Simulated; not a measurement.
Single-point calculation of ZnO

- system: ZnO (P6₃mc, 4 atoms in the cell)
- method: DFT, PBE, plane waves, PAW, no spin polarisation

The structure derives from an entry of the Crystallography Open Database. Some settings of this run were made unusual or wrong on purpose. Figures and captions count atoms from 1; the log counts them from 0 in places.

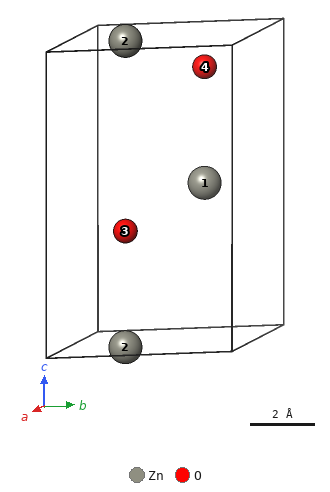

Fig. 1: The structure (ball-and-stick view of the cell of the calculation, seen slightly off an axis; atoms are numbered from 1 in the order of the input).

The input:
```yaml
crystal:
  lattice:
    - [6.07081868, 0.0, 0.0]
    - [-3.03540934, 5.2574832, 0.0]
    - [0.0, 0.0, 9.79864113]
  atoms:
    - { symbol: Zn, position: [0.3333333333, 0.6666666667, 0.4999685881] }
    - { symbol: Zn, position: [0.6666666667, 0.3333333333, -3.14119e-05] }
    - { symbol: O, position: [0.6666666667, 0.3333333333, 0.3790414119] }
    - { symbol: O, position: [0.3333333333, 0.6666666667, 0.8790414119] }
basis:
  ecutwfc: 420
kpoints:
  mp_grid: { grid: [9, 9, 6] }
hamiltonian:
  xc: pbe
scf:
  occupations: { method: gaussian, width: 0.02 }
  max_iter: 60
output:
  forces: true
  eigenvalues: true
  stress: true
```

Machine: 1 thread of Arm Neoverse V1, 24 GiB of memory available, shared host.

Launch command:
```bash
dft run input.yaml --threads 1 --pin off --max-ram 2560MiB --backend cpu --events-out ev --progress --plain --runs-dir out
```

What the program printed:
```
Engine: dft, aarch64-unknown-linux-gnu
Pseudopotentials: kind: paw
Pseudopotential: Zn, paw, valence charge 12, recommended cutoff 420 eV (normal), Zn.paw
Pseudopotential: O, paw, valence charge 6, recommended cutoff 420 eV (normal), O.paw
Functional definition: PBE
  parameter kappa = 0.804
  parameter beta = 0.06672455060314922
  exchange = pbe_x(kappa = kappa, mu = beta*pi^2/3)
  correlation = pbe_c(beta = beta)
Crystal: 4 atoms, lattice volume = 312.745 Å³
Basis set: ecut = 420 eV, 6087 PW (Γ), exchange–correlation on 90×90×144 points (8 copies of the dense FFT grid, shifted against one another)
Bands: 22, of which v1, the nominal top of the filled ones, is band 18 counted from 1 (17 counted from 0)
Symmetry: 12 space group operations
Space group: P63mc (ITA 186), of the structure as read, at distance tolerance 6.8e-5 Å
k-points: 48 of 486 (time reversal used)
Non-local potential: Zn, projectors of the file, l = 0: 2, l = 1: 2, l = 2: 3, l = 3: 1
Non-local potential: O, projectors of the file, l = 0: 2, l = 1: 2, l = 2: 1
PAW form: soft (Blöchl's): semilocal exchange-correlation on the pseudo side does not see the compensation charge
PAW one-centre angular grid: Zn, 590 points (default); XC on 64 Gauss nodes
PAW one-centre angular grid: O, 110 points (default); XC on 64 Gauss nodes
Initial density: superposition of atomic densities (neutral atoms: chi_scale 0, normalization atom), corrected by the library's trained network
Initial wavefunctions: pseudopotential atomic-orbital guess
Functional: x = pbe(κ = 0.804, μ = 0.2195149727645171), c = pbe(β = 0.06672455060314922)
SCF iter   1: F=—  HF=-7758.666604 eV  |F-HF|=—  |Δ(HF+E_count)|=         —  Δρ=3.55e-3  dr2=6.97e-2  ethr=1.77e-3  ⟨swp⟩=6.3  Hψ=4329  notcnv=0
preconditioner: auto → LDOS  [metal: Δε(μ)=0.008 eV  Ē_g=7.149 eV  σ=0.020 eV  W_gap=0.23  n_scr=34 (ndim 8)  ℏωp=12.6 eV  f_vac=0.531  D(μ)=4.63/eV (n_scr^D=22)  β→1.0]
SCF iter   2: F=—  HF=-7758.692641 eV  |F-HF|=—  |Δ(HF+E_count)|=   2.60e-2  Δρ=8.14e-3  dr2=4.25e-1  ethr=1.94e-4  ⟨swp⟩=2.5  Hψ=2028  notcnv=0  recentre
SCF iter   3: F=—  HF=-7758.669008 eV  |F-HF|=—  |Δ(HF+E_count)|=   2.36e-2  Δρ=3.20e-3  dr2=5.63e-2  ethr=1.94e-4  ⟨swp⟩=2.0  Hψ=1440  notcnv=0
SCF iter   4: F=—  HF=-7758.666269 eV  |F-HF|=—  |Δ(HF+E_count)|=   2.74e-3  Δρ=9.36e-4  dr2=4.26e-3  ethr=1.56e-4  ⟨swp⟩=2.0  Hψ=1536  notcnv=0
SCF iter   5: F=—  HF=-7758.665828 eV  |F-HF|=—  |Δ(HF+E_count)|=   4.41e-4  Δρ=2.67e-4  dr2=2.54e-4  ethr=1.18e-5  ⟨swp⟩=2.0  Hψ=1536  notcnv=0
SCF iter   6: F=—  HF=-7758.665846 eV  |F-HF|=—  |Δ(HF+E_count)|=   1.77e-5  Δρ=1.20e-4  dr2=5.51e-5  ethr=7.05e-7  ⟨swp⟩=1.4  Hψ=1081  notcnv=0
SCF iter   7: F=—  HF=-7758.665919 eV  |F-HF|=—  |Δ(HF+E_count)|=   7.36e-5  Δρ=3.63e-5  dr2=7.09e-6  ethr=1.53e-7  ⟨swp⟩=1.0  Hψ=1057  notcnv=0
SCF iter   8: F=—  HF=-7758.665919 eV  |F-HF|=—  |Δ(HF+E_count)|=   5.50e-7  Δρ=3.95e-5  dr2=4.05e-6  ethr=1.97e-8  ⟨swp⟩=2.0  Hψ=1154  notcnv=0
SCF iter   9: F=—  HF=-7758.665918 eV  |F-HF|=—  |Δ(HF+E_count)|=   4.65e-7  Δρ=1.38e-5  dr2=7.74e-7  ethr=1.12e-8  ⟨swp⟩=1.1  Hψ=1062  notcnv=0
SCF iter  10: F=-7758.665918 eV  HF=-7758.665918 eV  |F-HF|=5.19e-8  |Δ(HF+E_count)|=   2.22e-7  Δρ=3.89e-6  dr2=6.23e-8  ethr=2.78e-10  ⟨swp⟩=2.1  Hψ=4042  notcnv=0
SCF 1 converged in 10 iterations: F = -7758.665918 eV  dr2 = 6.23e-8
  greatest PAW one-centre occupation: 0.988 electrons in one spin orbital (limit 2), on the Zn atom at site 1 (counted from 0), in its partial waves of l = 2
```

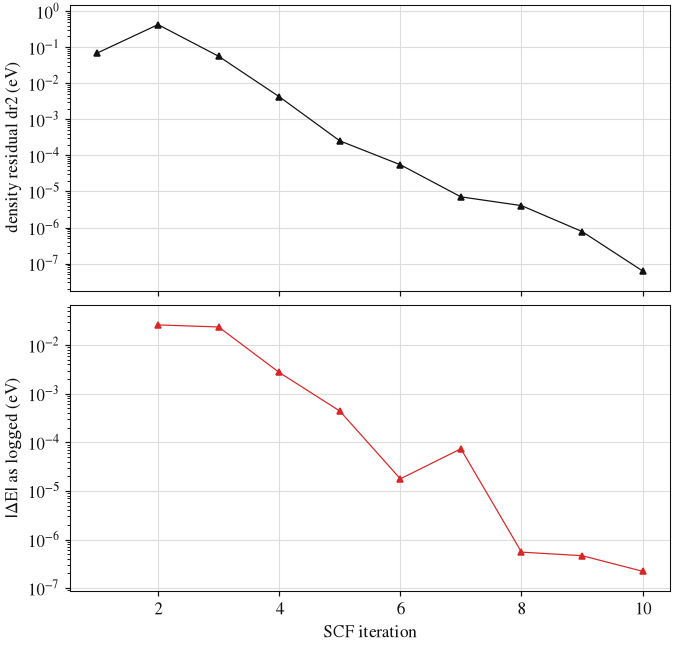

Fig. 2: Convergence of the self-consistent field: density residual dr2 and size of the energy change against the SCF iteration. The residual comes down, with one marked jump up, by a factor of about 6, at step 2.

```
SCF converged after 10 iterations
Free energy (F): -7758.665918 eV
Harris-Foulkes:  -7758.665918 eV  (|F-HF|=5.19e-8)
Internal energy: -7758.665013 eV  (E = F + TS)
E sigma→0 (E₀):  -7758.665466 eV
Entropy (-TS):   -0.000905 eV (-0.226 meV/atom)
Fermi energy:    -4.308346 eV
--- Per-component energies (eV) ---
  E_band       = -325.982705
  E_kinetic    = 586.266343
  E_local      = -6326.038814  (includes V_loc(G=0)·N_el)
  E_nonlocal   = 1330.690154
  E_hartree    = 2610.677472
  E_xc         = -405.884811
  E_vxc        = -269.508654  (∫ρ·V_xc dr)
  E_paw        = -3972.518268  (= ΣΔE_a)
  E_vpaw       = -868.745566  (= ΣTr[D̂ρ^β])
  E_aug_tail   = 0.003741  (compensation charges beyond the density's cutoff)
  E_ewald      = -1581.860831
  E_smearing   = -0.000905  (= −TS)
  E_closure    = -0.000000  (closes the sum)
  Σ components = -7758.665918   (vs F -7758.665918, Δ=0.00e0)
--- Forces (eV/Å), atoms counted from 1 ---
  atom   1  Zn    -0.00000000    -0.00000000     0.00447400
  atom   2  Zn     0.00000000     0.00000000     0.00447400
  atom   3  O      0.00000000     0.00000000    -0.00446750
  atom   4  O      0.00000000    -0.00000000    -0.00446750
  max |Σ_I F_I| component: 1.30e-5 eV/Å
--- Stress (GPa, compression-positive) ---
       -2.065004       0.000000       0.000000
       -0.000000      -2.065004       0.000000
        0.000000       0.000000      -2.001025
  P = ⅓ Tr σ = -2.0437 GPa (-20.437 kbar)
--- Band table (eV; the first three rows and the last of 48) ---
  k-point 0: bands = ["-19.0538", "-19.0531", "-9.7369", "-9.7369", "-9.7367", "-9.7364", "-9.7364", "-9.7359", "-9.7359", "-9.7354", "-9.7354", "-9.7354", "-5.0339", "-4.9520", "-4.3500", "-4.3500", "-4.3357", "-4.3357", "-4.3293", "-4.0842", "0.0841", "1.2866"]
  k-point 1: bands = ["-19.0538", "-19.0532", "-9.7369", "-9.7369", "-9.7366", "-9.7365", "-9.7365", "-9.7358", "-9.7358", "-9.7355", "-9.7354", "-9.7354", "-5.0308", "-4.9608", "-4.3490", "-4.3490", "-4.3367", "-4.3367", "-4.3095", "-4.0980", "0.1331", "1.1880"]
  k-point 2: bands = ["-19.0537", "-19.0533", "-9.7368", "-9.7368", "-9.7366", "-9.7366", "-9.7363", "-9.7357", "-9.7357", "-9.7357", "-9.7355", "-9.7355", "-5.0210", "-4.9816", "-4.3465", "-4.3465", "-4.3394", "-4.3394", "-4.2583", "-4.1370", "0.2798", "0.8384"]
  k-point 47: bands = ["-19.0530", "-19.0530", "-9.7369", "-9.7369", "-9.7368", "-9.7368", "-9.7354", "-9.7354", "-9.7350", "-9.7350", "-9.7343", "-9.7343", "-5.0625", "-5.0625", "-4.3843", "-4.3843", "-4.3512", "-4.3512", "-3.9794", "-3.9794", "0.3460", "0.3460"]
```

Outcome:

| quantity | value |
| --- | --- |
| outcome | converged |
| space group (tolerance 0.01 Å) | P6₃mc (186) |
| electrons treated | 36 |
| free energy | −7758.6659 eV |
| Fermi energy | −4.308 eV |
| gap on the k-point mesh | none (metallic) |
| pressure | −2.04 GPa |
| largest force (length of the vector) | 0.004 eV/Å |
| wall time | 27 s |
| peak memory | 0.59 GiB |

Diagnosis:

The input was spoiled on purpose: a lattice typed in bohr (`crystal.lattice`). Numbers in bohr are read as ångström, so the cell is 1.89 times too large and the atoms hardly bond. The run converged all the same; its numbers are those of the faulty input and shouldn't be used.
